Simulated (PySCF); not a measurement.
# Thiohydroxylamine (H₃SN): NMR shifts, electronic excitations and K edges in gas and solvents

Aim: compute the NMR shifts, electronic excitations and K edges of Thiohydroxylamine (H₃SN) (`NS`), and see what a dielectric continuum does where one was used.

Computed with PySCF 2.14.0, with density-fitted response routines of our own, on a single molecule, in the gas phase or a continuum. Atoms are numbered from 0 throughout.

**Measured values to compare with.**

From NIST CCCBDB Release 22 (SRD 101), experimental dipoles, for the gas: dipole moment 0.961 D.

The results are compared with them further down.

### 1 The starting structure

5 atoms, charge 0, multiplicity 1; geometry from: GFN2-xTB.

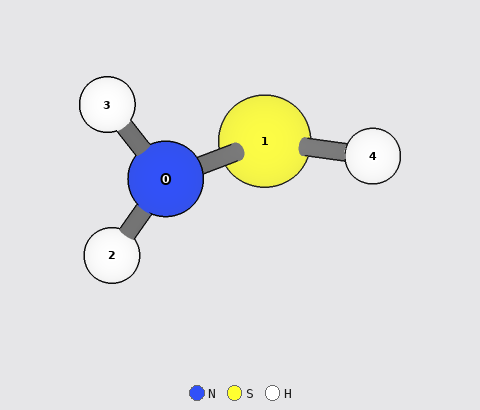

The starting geometry (nitrogen blue, sulfur yellow, hydrogen white), atoms numbered.

### 2 Relaxing the molecule at PBE0-D3(BJ)/def2-SVP

The job: settings as JSON, then the geometry in Å.

```
{"job": {"xc": "PBE0", "basis": "def2-SVP", "d3": "d3bj", "grid": 1, "kind": "geom"}, "charge": 0, "multiplicity": 1}
N     -0.528327     0.195771     0.131968
S      0.944122    -0.483745    -0.437980
H     -1.184099    -0.545922     0.354984
H     -0.934602     0.786594    -0.586134
H      1.711529     0.050154     0.519977
```

The log of the run:

```text
step   0  E = -454.34999058  max force = 0.007617
step   1  E = -454.35030110  max force = 0.002219
step   2  E = -454.35032677  max force = 0.000644
step   3  E = -454.35033079  max force = 0.000507
step   4  E = -454.35033171  max force = 0.000225
optimisation converged
```

It took 2.7 s on 1 thread, shared host.

The steps of the relaxation:

| step | energy from step 0 (eV) | largest force component (eV/Å) |
| --- | --- | --- |
| 0 | 0.0000 | 0.3917 |
| 1 | -0.0084 | 0.1141 |
| 2 | -0.0091 | 0.0331 |
| 3 | -0.0093 | 0.0261 |
| 4 | -0.0093 | 0.0116 |

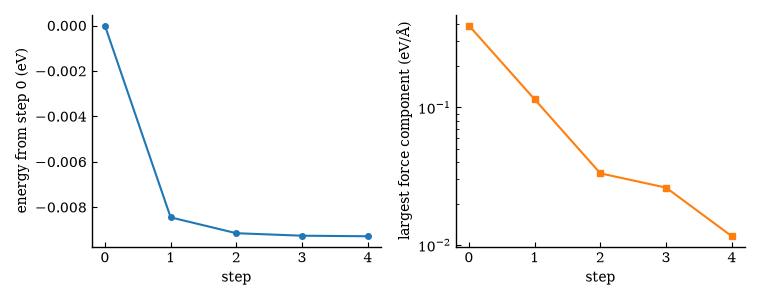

Energy and largest force along the relaxation.

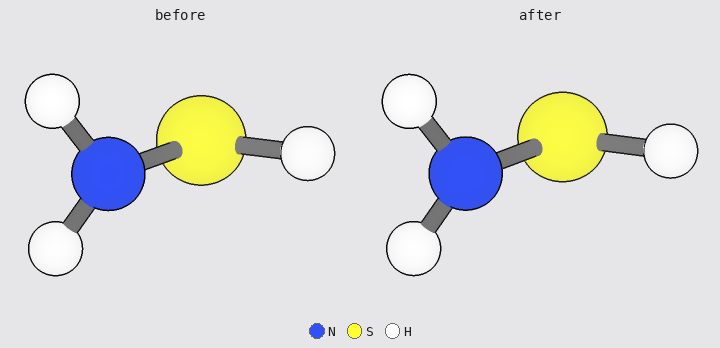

Before and after, at one scale.

Close pairs (by a distance rule), those that changed most:

| bond | before (Å) | after (Å) | change (Å) |
| --- | --- | --- | --- |
| S1–H4 | 1.339 | 1.356 | +0.017 |
| N0–S1 | 1.719 | 1.715 | -0.004 |
| N0–H3 | 1.015 | 1.017 | +0.002 |
| N0–H2 | 1.015 | 1.017 | +0.002 |

The end geometry stands in the next job.

| at the end point | value |
| --- | --- |
| point group (found at 0.08 Å tolerance) | Cs |
| rotational constants (GHz, main isotopes) | 146.4, 14.261, 13.993 |
| dipole moment (D) | 0.96 |

### 3 NMR shieldings: PBE0/pcSseg-1 in acetone

The job: settings as JSON, then the geometry in Å.

```
{"job": {"kind": "nmr", "xc": "PBE0", "basis": "pcSseg-1", "solvent": "acetone", "pop": true}, "charge": 0, "multiplicity": 1}
N     -0.578965     0.173133     0.099690
S      0.924379    -0.443249    -0.447887
H     -1.220487    -0.584830     0.317963
H     -0.997363     0.776602    -0.603550
H      1.705285     0.086616     0.525557
```

Method: GIAO PBE0/pcSseg-1 NMR shielding, non-relativistic, IEF-PCM acetone.

The log of the run:

```text
coarse grid: 4552 points
cycle   1  E = -454.4780412846  dE =  6.304e-02  |g| = 2.312e-01  |ddm| = 1.933e+00
cycle   2  E = -454.4790672733  dE = -1.026e-03  |g| = 2.374e-01  |ddm| = 3.780e-01
cycle   3  E = -454.4902971884  dE = -1.123e-02  |g| = 4.904e-02  |ddm| = 1.767e-01
cycle   4  E = -454.4908100966  dE = -5.129e-04  |g| = 9.543e-03  |ddm| = 4.372e-02
cycle   5  E = -454.4908273467  dE = -1.725e-05  |g| = 2.007e-03  |ddm| = 1.222e-02
cycle   6  E = -454.4908281760  dE = -8.293e-07  |g| = 3.631e-04  |ddm| = 2.505e-03
final grid: 38856 points
cycle   7  E = -454.5012966926  dE = -7.349e-06  |g| = 6.078e-03  |ddm| = 1.219e-02
cycle   8  E = -454.5012890032  dE =  7.689e-06  |g| = 8.631e-03  |ddm| = 9.463e-03
cycle   9  E = -454.5013042545  dE = -1.525e-05  |g| = 3.457e-04  |ddm| = 5.442e-03
cycle  10  E = -454.5013042790  dE = -2.453e-08  |g| = 6.010e-05  |ddm| = 4.151e-04
cycle  11  E = -454.5013042799  dE = -9.447e-10  |g| = 9.617e-06  |ddm| = 7.722e-05
converged SCF energy = -454.5013042799

GIAO shielding tensors (ppm)
atom      isotropic    diamagn.    paramagn.     s11        s22        s33       span
  0 N      272.607     316.183     -43.576    230.517    279.160    308.143     77.626
  1 S      440.102    1053.936    -613.834    247.550    253.663    819.092    571.541
  2 H       30.021      30.257      -0.236     20.596     27.302     42.166     21.569
  3 H       30.018      30.242      -0.224     20.588     27.301     42.164     21.576
  4 H       26.119      27.952      -1.833     18.677     24.750     34.930     16.253
```

Run time: 2 s. Hardware: 1 thread, shared host.

Shifts follow as δ = σ(reference) − σ, with reference shieldings (ppm) from runs at the same level and on the same kind of geometry: 1H TMS 31.24, 15N NH3 268.4, 33S CS2 495. The references are single molecules in the same continuum, so shifts against H2O, NH3, PH3, H3PO4 or CFCl3 are not on the usual liquid scales and can be off by tens of ppm. Atoms listed in one row are averaged.

| atoms | environment | σ (ppm) | δ (ppm) |
| --- | --- | --- | --- |
| H4 | hydrogen on a sulfur bonded to N | 26.12 | 5.12 |
| H2, H3 | hydrogen on a nitrogen bonded to S | 30.02 | 1.22 |
| N0 | nitrogen bonded to S, 2 H | 272.6 | -4.2 |
| S1 | sulfur bonded to N, H | 440 | 55 |

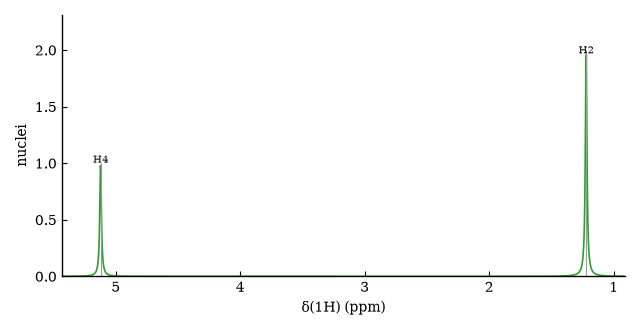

1H lines at the computed shifts, without couplings. Lines are broadened to a width of 0.02 ppm (Lorentzian).

Charges from the same density, by scheme (e):

| atoms | Mulliken | IAO | Hirshfeld | ESP fit |
| --- | --- | --- | --- | --- |
| N0 | -0.55 | -0.70 | -0.25 | -0.89 |
| S1 | -0.07 | 0.04 | -0.05 | -0.22 |

Mulliken charges:

| atom | value (e) |
| --- | --- |
| N0 | -0.55 |
| S1 | -0.07 |
| H2 | 0.23 |
| H3 | 0.23 |
| H4 | 0.17 |

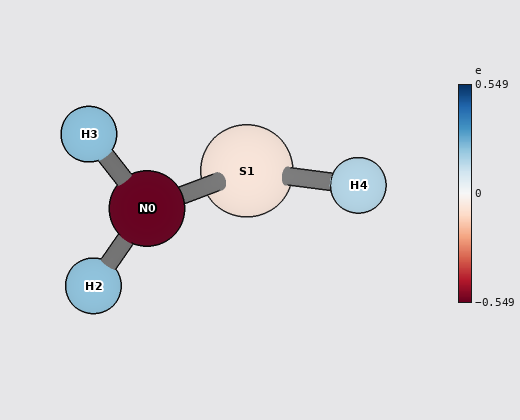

Mulliken charges, as colours on the atoms.

Mayer bond orders: N0–S1 1.01.

### 4 Shielding tensors: PBE0/pcSseg-1 in benzene

The job: settings as JSON, then the geometry in Å.

```
{"job": {"kind": "nmr", "xc": "PBE0", "basis": "pcSseg-1", "solvent": "benzene", "pop": false}, "charge": 0, "multiplicity": 1}
N     -0.578965     0.173133     0.099690
S      0.924379    -0.443249    -0.447887
H     -1.220487    -0.584830     0.317963
H     -0.997363     0.776602    -0.603550
H      1.705285     0.086616     0.525557
```

Method: GIAO PBE0/pcSseg-1 NMR shielding, non-relativistic, IEF-PCM benzene.

The log of the run:

```text
coarse grid: 4552 points
cycle   1  E = -454.4731398838  dE =  6.785e-02  |g| = 2.377e-01  |ddm| = 1.933e+00
cycle   2  E = -454.4741749857  dE = -1.035e-03  |g| = 2.449e-01  |ddm| = 3.999e-01
cycle   3  E = -454.4861578520  dE = -1.198e-02  |g| = 5.234e-02  |ddm| = 1.884e-01
cycle   4  E = -454.4867542568  dE = -5.964e-04  |g| = 1.048e-02  |ddm| = 4.850e-02
cycle   5  E = -454.4867756899  dE = -2.143e-05  |g| = 2.030e-03  |ddm| = 1.301e-02
cycle   6  E = -454.4867765127  dE = -8.228e-07  |g| = 3.842e-04  |ddm| = 2.435e-03
final grid: 38856 points
cycle   7  E = -454.4972703059  dE = -7.274e-06  |g| = 6.078e-03  |ddm| = 1.220e-02
cycle   8  E = -454.4972619498  dE =  8.356e-06  |g| = 8.772e-03  |ddm| = 9.566e-03
cycle   9  E = -454.4972778384  dE = -1.589e-05  |g| = 3.558e-04  |ddm| = 5.650e-03
cycle  10  E = -454.4972778649  dE = -2.645e-08  |g| = 6.185e-05  |ddm| = 4.196e-04
cycle  11  E = -454.4972778658  dE = -9.478e-10  |g| = 1.251e-05  |ddm| = 7.685e-05
converged SCF energy = -454.4972778658

GIAO shielding tensors (ppm)
atom      isotropic    diamagn.    paramagn.     s11        s22        s33       span
  0 N      270.624     315.670     -45.045    227.525    277.359    306.989     79.464
  1 S      429.105    1053.756    -624.651    239.448    239.812    808.054    568.607
  2 H       30.256      30.422      -0.166     20.823     27.739     42.207     21.385
  3 H       30.253      30.407      -0.154     20.815     27.738     42.206     21.391
  4 H       26.295      28.133      -1.838     18.864     25.039     34.982     16.117
```

Wall time 1.1 s (1 thread, shared host).

This run: δ N0 -3.6, S1 66, H4 4.96, H2 1.00 ppm (means over like atoms).

### 5 Ultraviolet spectrum: CAM-B3LYP/def2-SVPD

The job: settings as JSON, then the geometry in Å.

```
{"job": {"kind": "uv", "xc": "CAM-B3LYP", "basis": "def2-SVPD", "dynamic": true, "nstates": 6, "ntriplets": 0}, "charge": 0, "multiplicity": 1}
N     -0.578965     0.173133     0.099690
S      0.924379    -0.443249    -0.447887
H     -1.220487    -0.584830     0.317963
H     -0.997363     0.776602    -0.603550
H      1.705285     0.086616     0.525557
```

Method: TDDFT CAM-B3LYP/def2-SVPD, vertical, gas phase, core orbitals frozen in the response.

The log of the run:

```text
coarse grid: 4552 points
cycle   1  E = -454.4970692837  dE =  3.530e-02  |g| = 2.201e-01  |ddm| = 2.240e+00
cycle   2  E = -454.5079065473  dE = -1.084e-02  |g| = 1.465e-01  |ddm| = 6.805e-01
cycle   3  E = -454.5119709961  dE = -4.064e-03  |g| = 4.943e-02  |ddm| = 1.886e-01
cycle   4  E = -454.5125083236  dE = -5.373e-04  |g| = 8.677e-03  |ddm| = 5.578e-02
cycle   5  E = -454.5125334798  dE = -2.516e-05  |g| = 2.627e-03  |ddm| = 1.571e-02
cycle   6  E = -454.5125358565  dE = -2.377e-06  |g| = 5.290e-04  |ddm| = 4.901e-03
final grid: 38856 points
cycle   7  E = -454.5523170401  dE = -6.375e-06  |g| = 1.970e-03  |ddm| = 8.514e-03
cycle   8  E = -454.5523167348  dE =  3.053e-07  |g| = 2.415e-03  |ddm| = 4.297e-03
cycle   9  E = -454.5523179680  dE = -1.233e-06  |g| = 1.190e-04  |ddm| = 2.220e-03
cycle  10  E = -454.5523179746  dE = -6.577e-09  |g| = 6.690e-05  |ddm| = 3.011e-04
cycle  11  E = -454.5523179761  dE = -1.541e-09  |g| = 1.019e-05  |ddm| = 1.011e-04
cycle  12  E = -454.5523179762  dE = -8.322e-11  |g| = 3.214e-06  |ddm| = 2.993e-05
converged SCF energy = -454.5523179762

Static polarisability (au): isotropic 32.385, principal 29.436 29.931 37.787

Singlet excitations
state   eV       nm        f      main configurations
  1   5.2493    236.2   0.00250   H->L 0.86
  2   5.9704    207.7   0.02839   H-1->L 0.95
  3   6.2486    198.4   0.03944   H->L+1 0.97
  4   7.0346    176.2   0.02399   H-1->L+1 0.93
  5   7.1591    173.2   0.02042   H->L+2 0.62, H->L+4 0.27, H->L 0.09
  6   7.7593    159.8   0.02740   H->L+3 0.97
```

It took 2.2 s on 1 thread, shared host.

The orbitals next to the gap, with their largest atomic shares:

| orbital | eV | atoms |
| --- | --- | --- |
| HOMO−3 | -14.09 | S1 38 %, N0 35 %, H4 17 % |
| HOMO−2 | -12.69 | S1 55 %, N0 30 %, H4 8 % |
| HOMO−1 | -9.04 | N0 57 %, S1 26 %, H4 8 % |
| HOMO | -8.50 | S1 78 %, N0 11 %, H4 7 % |
| LUMO | 0.59 | S1 64 %, N0 12 %, H3 9 % |
| LUMO+1 | 1.23 | S1 73 %, H4 19 %, N0 6 % |
| LUMO+2 | 2.11 | S1 81 %, N0 6 %, H4 5 % |

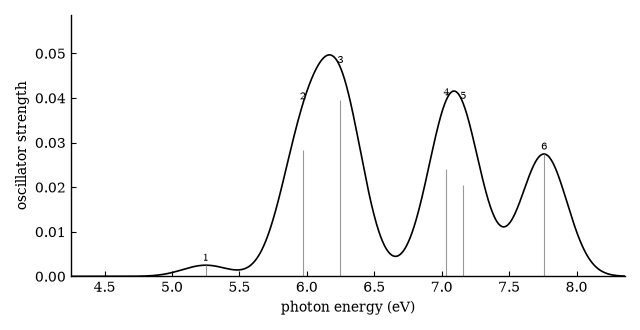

Absorption spectrum from the 6 singlet states computed; above the last one it falls off for lack of states. Lines are broadened to a width of 0.40 eV (Gaussian).

Further results of this job:

| property | computed | measured |
| --- | --- | --- |
| dipole moment (D) | 1.04 | 0.96 |
| polarisability (Å³) | 4.80 | – |
| HOMO–LUMO gap (eV) | 9.09 | – |
| −ε(HOMO) (eV) | 8.50 | – |
| C6 with itself (au) | 408 | – |

Measured: gas; NIST CCCBDB Release 22 (SRD 101), experimental dipoles.

[end of part 1 of 2]
